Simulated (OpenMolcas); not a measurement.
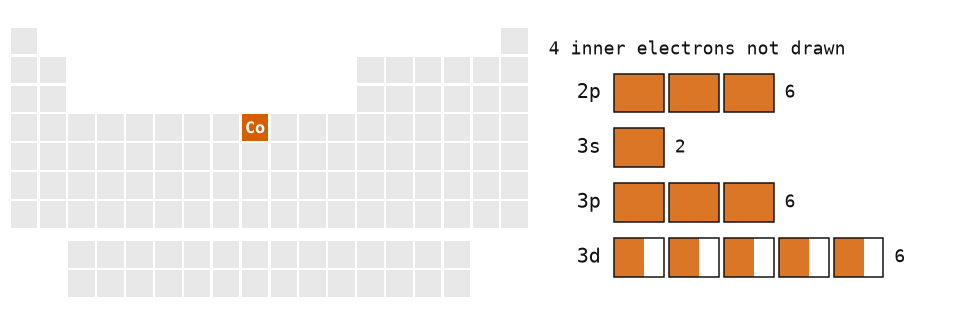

Left, the place of cobalt in the periodic table; right, the outer shells of the leading configuration of the lowest level: a box for each of the 2l + 1 orbitals, shaded by the share of the shell that is filled, with the electron count at the right.

**Multiconfigurational calculation: Co³⁺ (part 1 of 2)**

System: Co³⁺, among 8 point charges of −1.6 e at 2.2 Å, cube (Oh), whose field is part of the energies.
Method: state-averaged CASSCF, active space 6 electrons in the shell 3d, basis ANO-RCC-VDZP, DKH2 scalar Hamiltonian, spin-orbit coupling by RASSI with atomic mean-field integrals (OpenMolcas).

## Input
```
&GATEWAY
Coord
1

Co 0.0 0.0 0.0
Basis=ANO-RCC-VDZP
Group=XYZ
NoMove
AngMom=0.0 0.0 0.0
AMFI
XField
4 Angstrom 0
1.270171 1.270171 1.270171 -1.600000
1.270171 1.270171 -1.270171 -1.600000
1.270171 -1.270171 1.270171 -1.600000
1.270171 -1.270171 -1.270171 -1.600000
&SEWARD
&RASSCF
FileOrb=start.orb
Symmetry=1
Spin=5
nActEl=6 0 0
Inactive=3 6
Ras2=5 0
CIRoot=5 5 1
SDav=5
CIMx=300
Iter=120 100
PrWF=0.3
OrbListing=Nothing
MaxOrb=0
>>> COPY $Project.JobIph JOB001
&RASSCF
FileOrb=start.orb
Symmetry=1
Spin=3
nActEl=6 0 0
Inactive=3 6
Ras2=5 0
CIRoot=45 45 1
SDav=45
CIMx=300
Iter=120 100
PrWF=0.3
OrbListing=Nothing
MaxOrb=0
>>> COPY $Project.JobIph JOB002
&RASSCF
FileOrb=start.orb
Symmetry=1
Spin=1
nActEl=6 0 0
Inactive=3 6
Ras2=5 0
CIRoot=50 50 1
SDav=50
CIMx=300
Iter=120 100
PrWF=0.3
OrbListing=Nothing
MaxOrb=0
>>> COPY $Project.JobIph JOB003
&RASSI
NrOfJobIphs=3 5 45 50
1 2 3 4 5
1 2 3 4 5 6 7 8 9 10 11 12 13 14 15 16 17 18 19 20 21 22 23 24 25 26 27
28 29 30 31 32 33 34 35 36 37 38 39 40 41 42 43 44 45
1 2 3 4 5 6 7 8 9 10 11 12 13 14 15 16 17 18 19 20 21 22 23 24 25 26 27
28 29 30 31 32 33 34 35 36 37 38 39 40 41 42 43 44 45 46 47 48 49 50
IphNames
JOB001
JOB002
JOB003
EJob
SpinOrbit
DIPRint=1.0
SOCoupling=1000.0
Subsets=2
Property=9
'ANGMOM' 1 'ANGMOM' 2 'ANGMOM' 3 'MLTPL  1' 1 'MLTPL  1' 2 'MLTPL  1' 3
'AMFI' 1 'AMFI' 2 'AMFI' 3
SOProperty=3
'ANGMOM' 1 'ANGMOM' 2 'ANGMOM' 3
```

The file start.orb holds starting orbitals from an earlier step. A driver script formed the levels outside the program, from RASSI's spin-orbit matrix and the active-space energies, averaged over the components of each term or state.

Run as:
```bash
OMP_NUM_THREADS=1 MOLCAS_MEM=1689 MOLCAS_PROJECT=a pymolcas a.inp > a.log  # once for each step of the input, in one work folder
```

## Log (extracts)
```
--- SEWARD ---
Basis set label: CO.ANO-RCC...5S4P2D1F.

      Electronic valence basis set:
      ------------------
      Associated Effective Charge  27.000000 au
      Associated Actual Charge     27.000000 au
      Nuclear Model: Point charge

      Shell  nPrim  nBasis  Cartesian Spherical Contaminant
         s      21       5        X
         p      15       4        X
         d      10       2                 X
         f       6       1                 X
                  Relativistic Douglas-Kroll-Hess integrals:
                    - DKH order of Hamiltonian: 2
                    - DKH order of Properties : 0
                  Atomic mean-field integrals
--- RASSCF ---
Wave function specifications:
      -----------------------------

      Number of closed shell electrons          18
      Number of electrons in active shells       6
      Max number of holes in RAS1 space          0
      Max nr of electrons in RAS3 space          0
      Number of inactive orbitals                9
      Number of active orbitals                  5
      Number of secondary orbitals              20
      Spin quantum number                      2.0
      State symmetry                             1
Orbital specifications:
      -----------------------

      Symmetry species                           1   2
                                                ag  au
      Frozen orbitals                            0   0
      Inactive orbitals                          3   6
      Active orbitals                            5   0
      RAS1 orbitals                              0   0
      RAS2 orbitals                              5   0
      RAS3 orbitals                              0   0
      Secondary orbitals                         7  13
      Deleted orbitals                           0   0
      Number of basis functions                 15  19
      Number of CSFs                             5
      Number of root(s) required                 5
      Iter CI   SX   CI       RASSCF       Energy    max ROT     max BLB   max BLB  Level Ln srch  Step   QN
          iter iter root      energy       change     param      element    value   shift minimum  type update
 Nr of preliminary CI iterations:   1
      Total energies have been shifted. Add                -1000.00 au
        1   1    5    0  -398.74608418    0.00E+00  -1.65E-01*   4  11 1  4.85E-01*  0.10   0.00    SX    NO
        2   1    5    0  -399.03469490   -2.89E-01*  4.96E-02    4  10 2  3.36E-01*  0.56   0.00    SX    NO
        3   1    5    0  -399.07605653   -4.14E-02* -2.27E-02    5  11 2 -8.35E-02*  0.38   0.00    SX    NO
        4   1    5    0  -399.08079315   -4.74E-03*  9.62E-03    6  12 2  4.66E-02*  0.45   0.00    SX    NO
        5   1    5    0  -399.08180564   -1.01E-03* -2.90E-03    4  10 2 -1.86E-02*  0.42   0.70    QN   YES
        6   1    4    0  -399.08203517   -2.30E-04* -6.63E-05    4  11 1  1.88E-04*  0.43   1.01    QN   YES
        7   1    3    0  -399.08203524   -6.03E-08*  1.94E-05    5  11 2  4.98E-05   0.43   1.29    QN   YES
        8   1    2    0  -399.08203524   -4.07E-09   1.54E-06    8  15 1 -4.02E-06   0.43   1.02    QN   YES
      Convergence after  8 iterations
        9   1    2    0  -399.08203524   -1.50E-11   1.54E-06    8  15 1 -9.70E-07   0.43   1.02    QN   YES
      Natural orbitals and occupation numbers for root  1
      sym 1:   1.000000   1.000000   2.000000   1.000000   1.000000
      Natural orbitals and occupation numbers for root  2
      sym 1:   1.000000   1.000000   1.000000   1.000000   2.000000
      Natural orbitals and occupation numbers for root  3
      sym 1:   1.000000   2.000000   1.000000   1.000000   1.000000
::    RASSCF root number  1 Total energy:  -1399.08687268
::    RASSCF root number  2 Total energy:  -1399.08687268
::    RASSCF root number  3 Total energy:  -1399.07881028
::    RASSCF root number  4 Total energy:  -1399.07881028
::    RASSCF root number  5 Total energy:  -1399.07881028
--- RASSCF ---
Wave function specifications:
      -----------------------------

      Number of closed shell electrons          18
      Number of electrons in active shells       6
      Max number of holes in RAS1 space          0
      Max nr of electrons in RAS3 space          0
      Number of inactive orbitals                9
      Number of active orbitals                  5
      Number of secondary orbitals              20
      Spin quantum number                      1.0
      State symmetry                             1
Orbital specifications:
      -----------------------

      Symmetry species                           1   2
                                                ag  au
      Frozen orbitals                            0   0
      Inactive orbitals                          3   6
      Active orbitals                            5   0
      RAS1 orbitals                              0   0
      RAS2 orbitals                              5   0
      RAS3 orbitals                              0   0
      Secondary orbitals                         7  13
      Deleted orbitals                           0   0
      Number of basis functions                 15  19
      Number of CSFs                            45
      Number of root(s) required                45
      Iter CI   SX   CI       RASSCF       Energy    max ROT     max BLB   max BLB  Level Ln srch  Step   QN
          iter iter root      energy       change     param      element    value   shift minimum  type update
 Nr of preliminary CI iterations:   1
      Total energies have been shifted. Add                -1000.00 au
        1   1    3    0  -398.90271280    0.00E+00   8.26E-03    4  11 1 -2.15E-02*  0.43   0.00    SX    NO
        2   1    5    0  -398.90341462   -7.02E-04*  1.78E-03    4  10 2 -1.70E-02*  0.40   0.00    SX    NO
        3   1    4    0  -398.90349950   -8.49E-05* -1.25E-03    4  10 2  3.79E-03*  0.41   0.00    SX    NO
        4   1    4    0  -398.90351396   -1.45E-05* -4.65E-04    4  10 2 -2.61E-03*  0.41   0.00    SX    NO
        5   1    4    0  -398.90351674   -2.77E-06* -1.61E-04    4  10 2  9.75E-04*  0.41   0.69    QN   YES
        6   1    3    0  -398.90351744   -7.05E-07*  5.06E-06    4  10 2 -2.89E-05   0.41   1.01    QN   YES
        7   1    3    0  -398.90351744   -9.16E-10   1.40E-06    4  10 2 -7.92E-06   0.41   1.29    QN   YES
      Convergence after  7 iterations
        8   1    3    0  -398.90351744   -5.25E-11   1.40E-06    4  11 1  8.47E-08   0.41   1.29    QN   YES
      Natural orbitals and occupation numbers for root  1
      sym 1:   0.649212   1.013283   1.627999   1.011256   1.698249
      Natural orbitals and occupation numbers for root  2
      sym 1:   0.649908   1.013073   1.714395   1.011618   1.611006
      Natural orbitals and occupation numbers for root  3
      sym 1:   0.649019   1.013236   1.634454   1.011252   1.692039
::    RASSCF root number  1 Total energy:  -1398.97097999
::    RASSCF root number  2 Total energy:  -1398.97097999
::    RASSCF root number  3 Total energy:  -1398.97097999
::    RASSCF root number  4 Total energy:  -1398.96886768
::    RASSCF root number  5 Total energy:  -1398.96886768
::    RASSCF root number  6 Total energy:  -1398.96451948
::    RASSCF root number  7 Total energy:  -1398.96451948
::    RASSCF root number  8 Total energy:  -1398.96451948
::    RASSCF root number  9 Total energy:  -1398.96311228
::    RASSCF root number 10 Total energy:  -1398.96311228
::    RASSCF root number 11 Total energy:  -1398.96311228
::    RASSCF root number 12 Total energy:  -1398.95420236
::    RASSCF root number 13 Total energy:  -1398.95420236
::    RASSCF root number 14 Total energy:  -1398.95420236
::    RASSCF root number 15 Total energy:  -1398.95090166
::    RASSCF root number 16 Total energy:  -1398.94846342
::    RASSCF root number 17 Total energy:  -1398.94846342
::    RASSCF root number 18 Total energy:  -1398.94846342
::    RASSCF root number 19 Total energy:  -1398.94368234
::    RASSCF root number 20 Total energy:  -1398.94368234
::    RASSCF root number 21 Total energy:  -1398.94368234
::    RASSCF root number 22 Total energy:  -1398.93907589
::    RASSCF root number 23 Total energy:  -1398.93608188
::    RASSCF root number 24 Total energy:  -1398.93608188
::    RASSCF root number 25 Total energy:  -1398.93608188
::    RASSCF root number 26 Total energy:  -1398.93565998
::    RASSCF root number 27 Total energy:  -1398.93565998
::    RASSCF root number 28 Total energy:  -1398.93110107
::    RASSCF root number 29 Total energy:  -1398.93110107
::    RASSCF root number 30 Total energy:  -1398.93110107
--- RASSCF ---
Wave function specifications:
      -----------------------------

      Number of closed shell electrons          18
      Number of electrons in active shells       6
      Max number of holes in RAS1 space          0
      Max nr of electrons in RAS3 space          0
      Number of inactive orbitals                9
      Number of active orbitals                  5
      Number of secondary orbitals              20
      Spin quantum number                      0.0
      State symmetry                             1
Orbital specifications:
      -----------------------

      Symmetry species                           1   2
                                                ag  au
      Frozen orbitals                            0   0
      Inactive orbitals                          3   6
      Active orbitals                            5   0
      RAS1 orbitals                              0   0
      RAS2 orbitals                              5   0
      RAS3 orbitals                              0   0
      Secondary orbitals                         7  13
      Deleted orbitals                           0   0
      Number of basis functions                 15  19
      Number of CSFs                            50
      Number of root(s) required                50
      Iter CI   SX   CI       RASSCF       Energy    max ROT     max BLB   max BLB  Level Ln srch  Step   QN
          iter iter root      energy       change     param      element    value   shift minimum  type update
 Nr of preliminary CI iterations:   1
      Total energies have been shifted. Add                -1000.00 au
        1   1    3    0  -398.81466027    0.00E+00   4.14E-03    4  11 1 -1.08E-02*  0.41   0.00    SX    NO
        2   1    4    0  -398.81483403   -1.74E-04*  9.36E-04    4  10 2 -8.57E-03*  0.40   0.00    SX    NO
        3   1    4    0  -398.81485581   -2.18E-05*  6.53E-04    4  10 2  2.01E-03*  0.40   0.00    SX    NO
        4   1    4    0  -398.81485966   -3.84E-06* -2.48E-04    4  10 2 -1.36E-03*  0.40   0.00    SX    NO
        5   1    4    0  -398.81486042   -7.66E-07* -8.65E-05    4  10 2  5.25E-04*  0.40   0.69    QN   YES
        6   1    3    0  -398.81486063   -2.02E-07*  2.56E-06    4  10 2 -1.43E-05   0.40   1.00    QN   YES
        7   1    3    0  -398.81486063   -2.10E-10   7.13E-07    4  10 2 -3.80E-06   0.40   1.30    QN   YES
      Convergence after  7 iterations
        8   1    3    0  -398.81486063   -1.18E-11   7.13E-07    4  11 1  3.01E-08   0.40   1.30    QN   YES
      Natural orbitals and occupation numbers for root  1
      sym 1:   0.672091   0.989973   1.721185   1.579479   1.037273
      Natural orbitals and occupation numbers for root  2
      sym 1:   0.762285   0.809585   1.721185   1.579479   1.127467
      Natural orbitals and occupation numbers for root  3
      sym 1:   0.722126   1.000526   1.967876   1.308790   1.000681
::    RASSCF root number  1 Total energy:  -1398.91332515
::    RASSCF root number  2 Total energy:  -1398.91332515
::    RASSCF root number  3 Total energy:  -1398.91283321
::    RASSCF root number  4 Total energy:  -1398.91283321
::    RASSCF root number  5 Total energy:  -1398.91283321
::    RASSCF root number  6 Total energy:  -1398.91058856
::    RASSCF root number  7 Total energy:  -1398.90647912
::    RASSCF root number  8 Total energy:  -1398.90647912
::    RASSCF root number  9 Total energy:  -1398.90647912
::    RASSCF root number 10 Total energy:  -1398.90635350
::    RASSCF root number 11 Total energy:  -1398.90619780
::    RASSCF root number 12 Total energy:  -1398.90619780
::    RASSCF root number 13 Total energy:  -1398.90619780
::    RASSCF root number 14 Total energy:  -1398.90188034
::    RASSCF root number 15 Total energy:  -1398.90188034
::    RASSCF root number 16 Total energy:  -1398.90188034
::    RASSCF root number 17 Total energy:  -1398.89696388
::    RASSCF root number 18 Total energy:  -1398.89696388
::    RASSCF root number 19 Total energy:  -1398.89313893
::    RASSCF root number 20 Total energy:  -1398.89313893
::    RASSCF root number 21 Total energy:  -1398.89313893
::    RASSCF root number 22 Total energy:  -1398.89045749
::    RASSCF root number 23 Total energy:  -1398.86634025
::    RASSCF root number 24 Total energy:  -1398.85686864
::    RASSCF root number 25 Total energy:  -1398.85686864
::    RASSCF root number 26 Total energy:  -1398.84976529
::    RASSCF root number 27 Total energy:  -1398.84976529
::    RASSCF root number 28 Total energy:  -1398.84976529
::    RASSCF root number 29 Total energy:  -1398.81679306
::    RASSCF root number 30 Total energy:  -1398.81679306
```

(Continued in part 2.) Outcome of the run: converged.

Cost: the OpenMolcas run behind this took 34 s of wall time on one thread of Intel Xeon Platinum 8488C (Sapphire Rapids). The host was shared, so the time is rough.
